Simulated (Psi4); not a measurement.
# SVWN5/cc-pVTZ run of ClF (chlorine monofluoride)

What is the vertical singlet–triplet gap of ClF (chlorine monofluoride) at SVWN5/cc-pVTZ? The job is set up through a Python script.

The calculation is run with Psi4 1.11.

1 further run of the same task is left out (it didn't finish).

**What was measured.**

NIST CCCBDB quotes, for the gas: dipole moment 0.88 D.

The runs below are set against these values where they give the same quantity.

## 1. Starting point

ClF: 2 atoms, total charge 0, spin state singlet. As SMILES, `FCl`. The shape is that of a PBE0-D4/def2-TZVP optimisation.

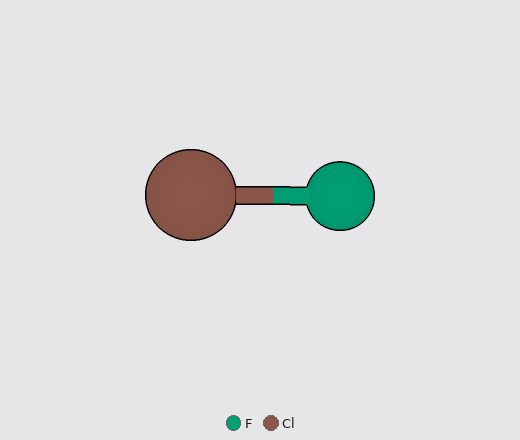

Viewed from a chosen angle; fluorine teal, chlorine brown.

## 2. Energy and gradient at SVWN5/cc-pVTZ

Input file run.py:

```python
import psi4

psi4.set_memory(2200000000)
psi4.set_num_threads(1)
psi4.core.set_output_file('run.log', False)

molecule = psi4.geometry("""
0 1
F      0.000000     0.000000     0.031290
Cl     0.000000     0.000000     1.650960
units angstrom
symmetry c1
""")

options = {'basis': 'cc-pVTZ', 'puream': True, 'e_convergence': 1e-09, 'd_convergence': 1e-08, 'scf_type': 'pk', 'dft_radial_points': 99, 'dft_spherical_points': 590}
psi4.set_options(options)

e_tot, wfn = psi4.gradient("scf", dft_functional={"name": "SVWN5", "x_functionals": {"LDA_X": {}}, "c_functionals": {"LDA_C_VWN": {}}}, return_wfn=True)
psi4.oeprop(wfn, "LOWDIN_CHARGES", "QUADRUPOLE", "DIPOLE")
print('gradient / Eh bohr^-1')
print(e_tot.np.round(6))
print(f'energy = {wfn.energy():.10f} Eh')
for k, v in sorted(psi4.core.scalar_variables().items()):
    print(f'{k:45s} {v:18.10f}')
```

Launch:

```sh
$ python run.py
```

run.log:

```text
[...]
  Running in c1 symmetry.
[...]
  Nuclear repulsion =   49.988030421326577
[...]
  Multiplicity = 1
[...]
  Nalpha       = 13
  Nbeta        = 13
[...]
    Number of basis functions: 64
[...]
   @RKS iter   1:  -557.88409995539848   -6.23553e-02   4.45477e-03 ADIIS/DIIS
[...]
   @RKS iter  10:  -557.90690661861038    0.00000e+00   7.86439e-10 DIIS
[...]
    Orbital Energies [Eh]
    ---------------------
    Doubly Occupied:
       1A   -100.420172     2A    -24.146159     3A     -9.220911
       4A     -7.089988     5A     -7.067951     6A     -7.067951
       7A     -1.142555     8A     -0.762703     9A     -0.503732
      10A     -0.434041    11A     -0.434041    12A     -0.287369
      13A     -0.287369
[...]
  @RKS Final Energy:  -557.90690661861038
   => Energetics <=
    Nuclear Repulsion Energy =             49.9880304213265774
    One-Electron Energy =                -873.2975238688977697
    Two-Electron Energy =                 301.8757940029591396
    DFT Exchange-Correlation Energy =     -36.4732071739982828
    Empirical Dispersion Energy =           0.0000000000000000
    VV10 Nonlocal Energy =                  0.0000000000000000
    Total Energy =                       -557.9069066186103782
[...]
  -Total Gradient:
     Atom            X                  Y                   Z
    ------   -----------------  -----------------  -----------------
       1       -0.000000000000     0.000000000000     0.006632266264
       2       -0.000000000000    -0.000000000000    -0.006628320856
[...]
 Multipole Moments:
 ------------------------------------------------------------------------------------
     Multipole            Electronic (a.u.)      Nuclear  (a.u.)        Total (a.u.)
 ------------------------------------------------------------------------------------
 L = 1.  Multiply by 2.5417464519 to convert [e a0] to [Debye]
 Dipole X            :          0.0000000            0.0000000            0.0000000
 Dipole Y            :          0.0000000            0.0000000            0.0000000
 Dipole Z            :         -0.1404142            0.4680760            0.3276618
 Magnitude           :                                                    0.3276618
 L = 2.  Multiply by 1.3450342976 to convert [e a0^2] to [Debye ang]
 Quadrupole XX       :        -12.9766808            0.0000000          -12.9766808
 Quadrupole XY       :         -0.0000000            0.0000000           -0.0000000
[...]
```

On the terminal:

```text
gradient / Eh bohr^-1
[[-0.        0.        0.006632]
 [-0.       -0.       -0.006628]]
energy = -557.9069066186 Eh
CURRENT ENERGY                                   -557.9069066186
CURRENT REFERENCE ENERGY                         -557.9069066186
DD SOLVATION ENERGY                                 0.0000000000
DFT FUNCTIONAL TOTAL ENERGY                      -557.9069066186
DFT TOTAL ENERGY                                 -557.9069066186
DFT VV10 ENERGY                                     0.0000000000
DFT XC ENERGY                                     -36.4732071740
GRID ELECTRONS ALPHA                               13.0000001233
GRID ELECTRONS BETA                                13.0000001233
GRID ELECTRONS TOTAL                               26.0000002465
NUCLEAR REPULSION ENERGY                           49.9880304213
ONE-ELECTRON ENERGY                              -873.2975238689
PCM POLARIZATION ENERGY                             0.0000000000
PE ENERGY                                           0.0000000000
SCF ITERATION ENERGY                             -557.9069066186
SCF ITERATIONS                                     10.0000000000
SCF TOTAL ENERGY                                 -557.9069066186
TWO-ELECTRON ENERGY                               301.8757940030
XC GRID RADIAL POINTS                              99.0000000000
XC GRID SPHERICAL POINTS                          590.0000000000
XC GRID TOTAL POINTS                           109293.0000000000
```

It took 20 s on 1 thread of Intel Xeon at 2.50GHz (Skylake/Cascade Lake), shared host; peak memory 0.49 GiB.

## 3. The triplet at the same level

Input file job.py:

```python
import psi4

psi4.set_memory(2200000000)
psi4.set_num_threads(1)
psi4.set_output_file('psi4.out', False)

molecule = psi4.geometry("""
0 3
F
Cl 1 1.61967
symmetry c1
no_reorient
no_com
""")

options = {'basis': 'cc-pVTZ', 'reference': 'uks', 'puream': True, 'e_convergence': 1e-09, 'd_convergence': 1e-06, 'scf_type': 'pk', 'dft_radial_points': 99, 'dft_spherical_points': 590, 'maxiter': 150, 'level_shift': 0.3, 'level_shift_cutoff': 1e-09}
psi4.set_options(options)

e_tot, wfn = psi4.gradient('scf', dft_functional={"name": "SVWN5", "x_functionals": {"LDA_X": {}}, "c_functionals": {"LDA_C_VWN": {}}}, molecule=molecule, return_wfn=True)
psi4.oeprop(wfn, 'WIBERG_LOWDIN_INDICES', 'LOWDIN_CHARGES', 'DIPOLE', title='SCF')
print('gradient / Eh bohr^-1')
print(e_tot.np.round(6))
print(f'energy = {wfn.energy():.10f} Eh')
```

Launch:

```sh
$ python job.py
```

psi4.out:

```text
[...]
  Running in c1 symmetry.
[...]
  Nuclear repulsion =   49.988030421326577
[...]
  Multiplicity = 3
[...]
  Nalpha       = 14
  Nbeta        = 12
[...]
    Number of basis functions: 64
[...]
   @UKS iter   1:  -557.75449474134018    6.72499e-02   5.44550e-03 ADIIS/DIIS/SHIFT
[...]
   @UKS iter  17:  -557.79104680080536   -7.30893e-10   4.76244e-07 DIIS/SHIFT
[...]
   @S^2 Observed:                2.001880653E+00
[...]
    Orbital Energies [Eh]
    ---------------------
    Alpha Occupied:
       1A   -100.426759     2A    -24.132070     3A     -9.227791
       4A     -7.089983     5A     -7.087438     6A     -7.072890
       7A     -1.144950     8A     -0.786484     9A     -0.508826
      10A     -0.463720    11A     -0.436126    12A     -0.332579
      13A     -0.298271    14A     -0.170133
    Alpha Virtual:
      15A      0.561577    16A      0.564795    17A      0.581228
      18A      0.624222    19A      0.639545    20A      0.641886
      21A      0.650471    22A      0.676298    23A      0.808974
      24A      1.013678    25A      1.026484    26A      1.040423
[...]
  @UKS Final Energy:  -557.79104680080536
   => Energetics <=
    Nuclear Repulsion Energy =             49.9880304213265774
    One-Electron Energy =                -873.2370046125751060
    Two-Electron Energy =                 301.9561066647878533
    DFT Exchange-Correlation Energy =     -36.4981792743447144
    Empirical Dispersion Energy =           0.0000000000000000
    VV10 Nonlocal Energy =                  0.0000000000000000
    Total Energy =                       -557.7910468008053613
[...]
  -Total Gradient:
     Atom            X                  Y                   Z
    ------   -----------------  -----------------  -----------------
       1        0.000000000000    -0.000000000000     0.152841027435
       2       -0.000000000000     0.000000000000    -0.152836642211
[...]
 Multipole Moments:
 ------------------------------------------------------------------------------------
     Multipole            Electronic (a.u.)      Nuclear  (a.u.)        Total (a.u.)
 ------------------------------------------------------------------------------------
 L = 1.  Multiply by 2.5417464519 to convert [e a0] to [Debye]
 Dipole X            :          0.0000000            0.0000000            0.0000000
 Dipole Y            :         -0.0000000            0.0000000           -0.0000000
 Dipole Z            :         -0.2248921            0.4680760            0.2431839
 Magnitude           :                                                    0.2431839
[...]
```

Standard output:

```text
gradient / Eh bohr^-1
[[ 0.       -0.        0.152841]
 [-0.        0.       -0.152837]]
energy = -557.7910468008 Eh
```

Wall time 25 s (1 thread of Intel Xeon at 2.50GHz (Skylake/Cascade Lake), shared host); peak memory 0.49 GiB.

## 4. What came out

At SVWN5/cc-pVTZ:

| quantity | value |
| --- | --- |
| singlet: total energy | -557.90691 Eh |
| singlet: dipole moment | 0.83 D |
| singlet: HOMO energy | -7.82 eV |
| singlet: LUMO energy | -4.39 eV |
| singlet: HOMO–LUMO gap | 3.43 eV |
| singlet: largest force on an atom | 0.341 eV/Å |
| triplet: total energy | -557.79105 Eh |
| triplet: dipole moment | 0.62 D |
| triplet: HOMO energy (highest over α and β) | -4.63 eV |
| triplet: ⟨S²⟩ | 2.002 |
| triplet: largest force on an atom | 7.859 eV/Å |
| vertical energy of the triplet above the singlet | 3.153 eV |

What this shows: At this shape the triplet lies 3.15 eV (73 kcal/mol) above the singlet. The largest force (singlet) is 0.34 eV/Å: the shape isn't a stationary point for this species at this level. At SVWN5/cc-pVTZ: The measured dipole moment is 0.88 D (NIST CCCBDB); the computed value is 0.05 D (5 %) too low.
